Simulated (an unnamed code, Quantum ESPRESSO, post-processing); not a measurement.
# Fe(100) under a row of overlayers, part 2 of 2

Which overlayers raise and which lower the work function of Fe(100), and does electronegativity predict it?

Quantum ESPRESSO 7.5; plane-wave DFT, PBE, GBRV ultrasoft pseudopotentials; geometry by the unnamed code with PAW datasets.

So far. Step 7 (Projected density of states, O overlayer): The atomic orbitals miss 0.4 % of the occupied states; for empty states the projections can miss much more. Step 8 (Geometry from the unnamed code, S overlayer): The relaxation lowers the energy by 24 meV an atom. Held were the atoms numbered 1, 2 and 3; the forces quoted are those on the free ones.

### Step 9. Ground state, S overlayer

Level of this step: plane-wave DFT, PBE, GBRV ultrasoft pseudopotentials (Quantum ESPRESSO 7.5).

The input, S.esm.in:

```
&control
  prefix = 'S.esm'
  outdir = './out'
  pseudo_dir = './pseudo'
  calculation = 'scf'
  tprnfor = .true.
/
&system
  ibrav = 0
  nat = 6
  ntyp = 2
  ecutwfc = 40
  ecutrho = 200
  occupations = 'smearing'
  smearing = 'mv'
  degauss = 0.02
  assume_isolated = 'esm'
  esm_bc = 'bc1'
  nspin = 2
  starting_magnetization(1) = 0.42
/
&electrons
  conv_thr = 1e-07
  mixing_beta = 0.4
  electron_maxstep = 120
  mixing_mode = 'local-TF'
/
ATOMIC_SPECIES
  Fe  55.8450  fe_pbe_v1.5.uspp.F.UPF
  S   32.0600  s_pbe_v1.4.uspp.F.UPF
CELL_PARAMETERS angstrom
  2.87000000000000 0.00000000000000 0.00000000000000
  0.00000000000000 2.87000000000000 0.00000000000000
  0.00000000000000 0.00000000000000 24.74000000000000
ATOMIC_POSITIONS crystal
  Fe  0.000000000000 0.000000000000 -0.137511407742
  Fe  0.500000000000 0.500000000000 -0.079508174142
  Fe  0.000000000000 0.000000000000 -0.021504940442
  Fe  0.500000000000 0.500000000000 0.034805835573
  Fe  -0.000000000000 0.000000000000 0.096082477293
  S   0.500000000000 0.500000000000 0.137511407742
K_POINTS automatic
  8 8 1 0 0 0
```

Started as:

```sh
$ OMP_NUM_THREADS=1 mpirun -n 4 pw.x -nk 4 -in S.esm.in > S.esm.out
```

Read from the output:

| Quantity | Value |
| --- | --- |
| free energy | -17357.6933 eV |
| Fermi energy | -4.268 eV |
| magnetization | 12.15 μB |
| absolute magnetization | 12.87 μB |
| site moments | 2.951, 2.502, 2.532, 2.548, 1.533, -0.0455 μB |
| vacuum line at the lower end of the cell, over the Fermi level | 3.893 eV |
| vacuum line at the upper end of the cell, over the Fermi level | 4.642 eV |

The potential energy, planar mean oscillates, so the rows of the table below give means over windows of 1.37 Å about each position, cut where the curve ends. Its maxima inside the range that stand out by 2 % of the span (Å: eV): -2.6: -5.77, -1.3: -5.53, 0.1: -6.42, 1.6: -4.87, 2.9: -15.3. Its minima: -3.4: -16.8, -1.9: -16.9, -0.6: -16.8, 0.8: -16.8, 2.4: -18.9, 3.3: -17.2.

Electrostatic potential energy of an electron; zero at the Fermi level. The potential energy, planar mean by z; means over each step:

```tsv
z (Å)	potential energy, planar mean (eV)
-11.68	3.89
-10.31	3.89
-8.94	3.89
-7.57	3.89
-6.20	3.82
-4.83	2.26
-3.46	-10.9
-2.09	-11.5
-0.72	-11.4
0.65	-11.7
2.02	-11.9
3.39	-13.3
4.76	3.10
6.13	4.62
7.50	4.64
8.87	4.64
10.24	4.64
11.61	4.64
```

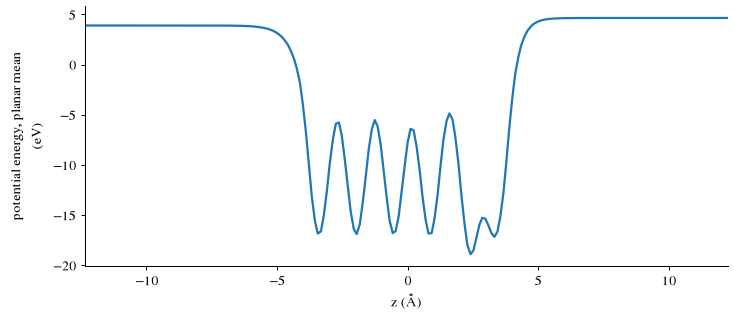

Potential energy, planar mean, plotted against z.

The covered face stands at 4.64 eV against 3.86 eV when clean.

Inside the slab this potential holds the local part of the pseudopotentials, which can be repulsive at the nuclei; only its value in the vacuum has a meaning of its own.

### Step 10. Projections on atomic orbitals, S overlayer

The input, S.pdos.in:

```
&projwfc
  prefix = 'S.esm'
  outdir = './out'
  filpdos = 'S.pdos'
  Emin = -12.268
  Emax = -0.268
  DeltaE = 0.1
  ngauss = 0
  degauss = 0.01
/
```

Started as:

```sh
$ OMP_NUM_THREADS=1 mpirun -n 4 projwfc.x -in S.pdos.in > S.pdos.out
```

This step gave:

* spilling of the projection: 0.0057

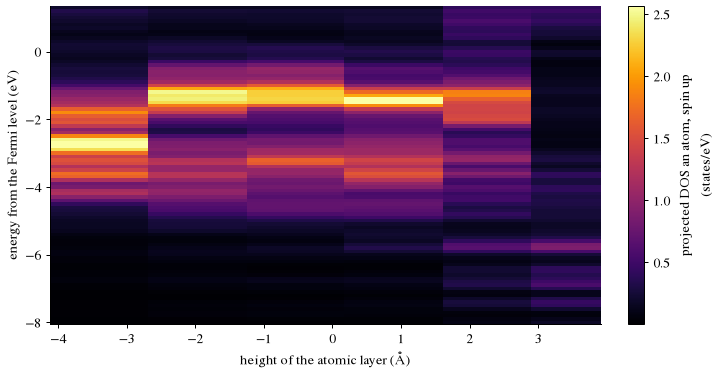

Projected DOS an atom, spin up over height of the atomic layer and energy from the Fermi level. Columns are the atomic layers from the bottom up.

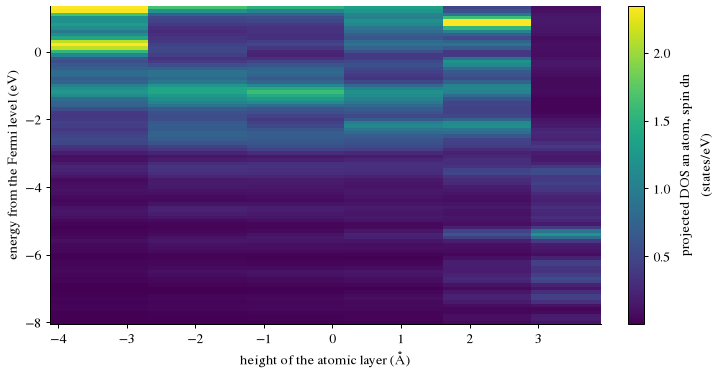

Projected DOS an atom, spin dn over height of the atomic layer and energy from the Fermi level. Columns are the atomic layers from the bottom up.

The atomic orbitals miss 0.6 % of the occupied states; for empty states the projections can miss much more.

### Step 11. Relaxation with the unnamed code, Cl overlayer

Level of this step: plane-wave DFT, PBE, unnamed-code PAW (unnamed code).

System of this step: Fe(100), 5 layers, one monolayer of Cl on hollow sites. The cell holds 6 atoms: 5 Fe and 1 Cl. Cell: a = 2.870 Å, b = 2.870 Å, c = 24.740 Å, α = 90.0°, β = 90.0°, γ = 90.0°. It derives from Fe. Vacuum lies along c.

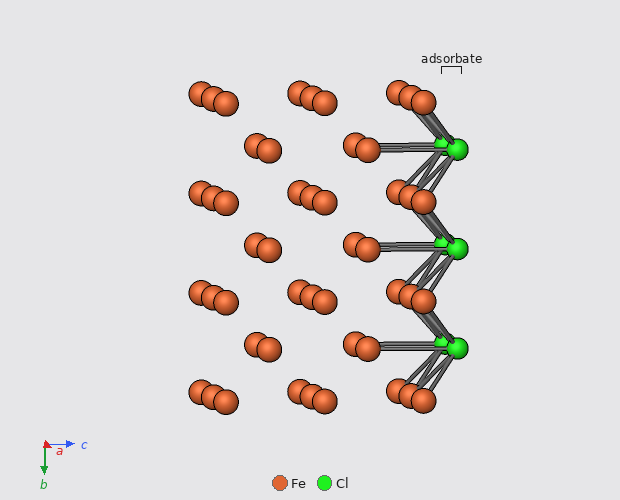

The cell of this step (iron orange, chlorine green). 2×3×1 cells are drawn. Some periodic images of atoms are drawn too.

The input, input.yaml:

```yaml
crystal:
  lattice:
    - [2.87, 0.0, 0.0]
    - [0.0, 2.87, 0.0]
    - [0.0, 0.0, 24.74]
  atoms:
    - { symbol: Fe, position: [0.0, 0.0, 0.3354890865], spin: 2.5 }
    - { symbol: Fe, position: [0.5, 0.5, 0.3934923201], spin: 2.5 }
    - { symbol: Fe, position: [0.0, 0.0, 0.4514955538], spin: 2.5 }
    - { symbol: Fe, position: [0.5, 0.5, 0.5094987874], spin: 2.5 }
    - { symbol: Fe, position: [0.0, 0.0, 0.567502021], spin: 2.5 }
    - { symbol: Cl, position: [0.5, 0.5, 0.6145904531] }
magnetization:
  spin_polarized: true
kpoints:
  mp_grid: { grid: [8, 8, 1] }
hamiltonian:
  xc: pbe
scf:
  occupations: { method: fermi_dirac, width: 0.1 }
  convergence: { dr2_threshold: 1.0e-08 }
efield:
  axis: 3
  dipole_correction: true
  ramp_position: 0.97
  ramp_width: 0.04
relax:
  f_tol: 0.01
  constraints: [{ sites: [0, 1, 2] }]
output:
  write_potential: true
  write_density: true
  volumetric_format: npy
```

Started as:

```sh
$ dft run input.yaml --threads 4 --pin off --max-ram 8192MiB --backend cpu --events-out ev --progress --plain --runs-dir out
```

It took 64 s on 4 threads; peak memory 0.72 GiB.

Relaxation path:

```tsv
step	energy less that of the first step (eV)	largest force component (eV/Å)
1	0.0000	1.7458
2	-0.1494	1.2268
3	-0.2897	0.1390
4	-0.2977	0.0804
5	-0.2982	0.0040
```

Forces are held to the 8 operations that the run works with; a distortion that breaks them can't arise in this run.

The atoms that moved most (Å):

```tsv
atom	dx	dy	dz	length
Cl6	0.000	0.000	0.384	0.384
Fe5	0.000	0.000	0.082	0.082
Fe4	0.000	0.000	-0.041	0.041
```

The relaxation lowers the energy by 50 meV an atom. Held were the atoms numbered 1, 2 and 3; the forces quoted are those on the free ones.

Read from the output:

```
free energy                     : -23480.6635 eV
energy at zero smearing         : -23480.5650 eV
smearing term TS                : 0.1970 eV
Fermi energy                    : 3.204 eV
magnetization                   : 13.65 μB
absolute magnetization          : 14.22 μB
site moments                    : 2.962, 2.443, 2.407, 2.595, 2.986, 0.2045 μB
work function of the upper face : 4.933 eV
work function of the lower face : 3.912 eV
dipole along the normal         : -0.04647 e·Å
```

### Step 12. Ground state, Cl overlayer

Level of this step: plane-wave DFT, PBE, GBRV ultrasoft pseudopotentials (Quantum ESPRESSO 7.5).

The input, Cl.esm.in:

```
&control
  prefix = 'Cl.esm'
  outdir = './out'
  pseudo_dir = './pseudo'
  calculation = 'scf'
  tprnfor = .true.
/
&system
  ibrav = 0
  nat = 6
  ntyp = 2
  ecutwfc = 40
  ecutrho = 200
  occupations = 'smearing'
  smearing = 'mv'
  degauss = 0.02
  assume_isolated = 'esm'
  esm_bc = 'bc1'
  nspin = 2
  starting_magnetization(1) = 0.42
/
&electrons
  conv_thr = 1e-07
  mixing_beta = 0.4
  electron_maxstep = 120
  mixing_mode = 'local-TF'
/
ATOMIC_SPECIES
  Fe  55.8450  fe_pbe_v1.5.uspp.F.UPF
  Cl  35.4500  cl_pbe_v1.4.uspp.F.UPF
CELL_PARAMETERS angstrom
  2.87000000000000 0.00000000000000 0.00000000000000
  0.00000000000000 2.87000000000000 0.00000000000000
  0.00000000000000 0.00000000000000 24.74000000000000
ATOMIC_POSITIONS crystal
  Fe  0.000000000000 0.000000000000 -0.147304608140
  Fe  0.500000000000 0.500000000000 -0.089301374540
  Fe  0.000000000000 0.000000000000 -0.031298140840
  Fe  0.500000000000 0.500000000000 0.025052957272
  Fe  -0.000000000000 0.000000000000 0.088035335305
  Cl  0.500000000000 0.500000000000 0.147304608140
K_POINTS automatic
  8 8 1 0 0 0
```

Started as:

```sh
$ OMP_NUM_THREADS=1 mpirun -n 4 pw.x -nk 4 -in Cl.esm.in > Cl.esm.out
```

Numbers from this step:

```
free energy                                                    : -17482.4159 eV
Fermi energy                                                   : -4.398 eV
magnetization                                                  : 14.03 μB
absolute magnetization                                         : 14.64 μB
site moments                                                   : 3.001, 2.533, 2.525, 2.687, 3.027, 0.211 μB
vacuum line at the lower end of the cell, over the Fermi level : 3.923 eV
vacuum line at the upper end of the cell, over the Fermi level : 4.873 eV
```

The potential energy, planar mean oscillates, so the rows of the table below give means over windows of 1.49 Å about each position, cut where the curve ends. Its maxima inside the range that stand out by 2 % of the span (Å: eV): -3.0: -5.78, -1.5: -5.49, -0.1: -6.27, 1.4: -4.18, 3.0: -5.69. Its minima: -3.7: -16.9, -2.2: -16.8, -0.8: -16.8, 0.6: -16.8, 2.2: -17.8, 3.7: -17.7.

Electrostatic potential energy of an electron; zero at the Fermi level. The potential energy, planar mean by z; means over each step:

```tsv
z (Å)	potential energy, planar mean (eV)
-11.62	3.92
-10.13	3.92
-8.64	3.92
-7.15	3.91
-5.66	3.47
-4.17	-6.95
-2.68	-11.4
-1.19	-11.3
0.30	-11.5
1.79	-10.8
3.28	-11.4
4.77	1.88
6.26	4.85
7.75	4.87
9.24	4.87
10.73	4.87
12.22	4.87
```

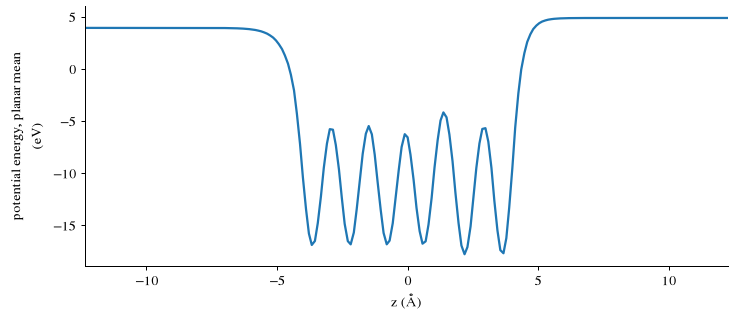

Potential energy, planar mean against z.

The covered face stands at 4.87 eV against 3.86 eV when clean.

Inside the slab this potential holds the local part of the pseudopotentials, which can be repulsive at the nuclei; only its value in the vacuum has a meaning of its own.

### Step 13. Projections on atomic orbitals, Cl overlayer

The input, Cl.pdos.in:

```
&projwfc
  prefix = 'Cl.esm'
  outdir = './out'
  filpdos = 'Cl.pdos'
  Emin = -12.398
  Emax = -0.398
  DeltaE = 0.1
  ngauss = 0
  degauss = 0.01
/
```

Started as:

```sh
$ OMP_NUM_THREADS=1 mpirun -n 4 projwfc.x -in Cl.pdos.in > Cl.pdos.out
```

This step gave:

```
spilling of the projection : 0.0049
```

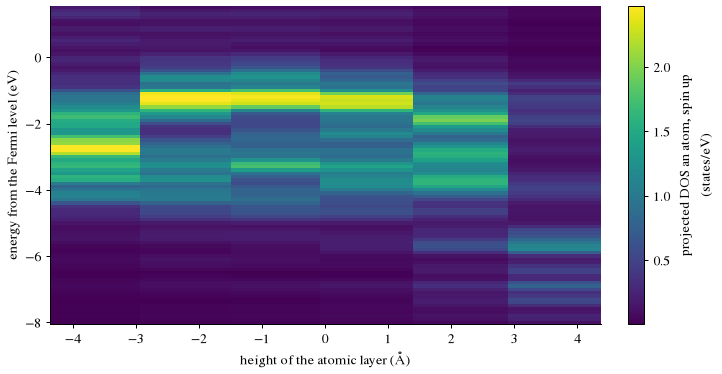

Projected DOS an atom, spin up over height of the atomic layer and energy from the Fermi level. Columns are the atomic layers from the bottom up.

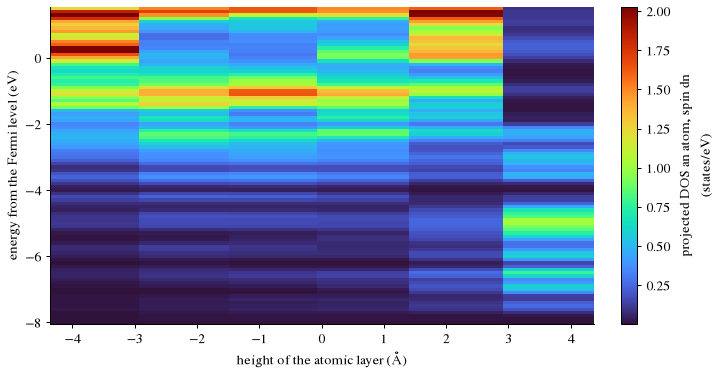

Projected DOS an atom, spin dn over height of the atomic layer and energy from the Fermi level. Columns are the atomic layers from the bottom up.

The atomic orbitals miss 0.5 % of the occupied states; for empty states the projections can miss much more.

### Step 14. The series side by side

Against the clean face, with Pauling's electronegativity for orientation:

```tsv
overlayer	electronegativity	height over the top plane (Å)	change of work function (eV)	step from the unnamed code's dipole (eV)
O	3.44	0.43	+0.52	+0.49
S	2.58	1.02	+0.78	+0.74
Cl	3.16	1.47	+1.01	+1.00
```

All levels:

```tsv
level	covered face (eV)	bare face (eV)	unnamed code, covered face (eV)	dipole by the unnamed code (e Å)
clean	3.865	3.867	3.87	-9.47e-4
O	4.387	3.849	4.352	-0.02321
S	4.642	3.893	4.643	-0.03479
Cl	4.873	3.923	4.933	-0.04647
```

### Step 15. Worked from the printed numbers

Under Cl the faces differ by +0.95 eV. By the Helmholtz relation p = −Δφ A/180.95 = -0.0433 e Å a cell, or -0.21 D; the unnamed code's dipole is -0.0465 e Å.

### Step 16. Summary of results

| Item | Value |
| --- | --- |
| work function of the clean face | 3.86 eV |
| change under O | +0.52 eV |
| change under S | +0.78 eV |
| change under Cl | +1.01 eV |

In words: On a clean face of 3.86 eV the changes run from +0.52 eV (O) to +1.01 eV (Cl) (PBE, GBRV ultrasoft). Electronegativity alone doesn't order the changes: height, charge transfer and the push-back of the metal's own spill-out all enter the dipole. Of 4 overlayers planned, 3 are shown; the others were not run or did not converge. The bare face moves by 0.07 eV over the row; it should not move at all, so the changes above are uncertain by about as much. Full 1×1 monolayers on one site are model structures; at this coverage neighbours depolarise each other, and real layers may take other sites or reconstruct. The upper layers were relaxed under PBE at the tabulated lattice constant.

Comparison with the measured values:

| quantity | measured | PBE, GBRV ultrasoft, clean |
| --- | --- | --- |
| work function (clean (100) face) (eV) | 4.75 | 3.86 (-0.89 eV) |

Measured values from arxiv:1902.07811 (2019).

**Verdict.** The work function is off by -0.89 eV: a clear miss. The grades are ours: good and fair within 3 and 7 % for the work function. Other measurements of the same face can differ from the value quoted by 0.1 to 0.2 eV.

[Logs are printed without paths, hosts, clocks, repeated set-up lines and the standing remarks that a program may print on its own settings, such as how far it seeks lower states.]

[Hosts, paths, dates, database ids (printed as entryN), source tags and the programs' standing remarks are cut or masked in the printed files.]

[Maps of the electrostatic potential energy from the unnamed code leave out the sawtooth potential of an applied field or a dipole correction, so their vacuum need not be flat; planar profiles and work functions include it.]
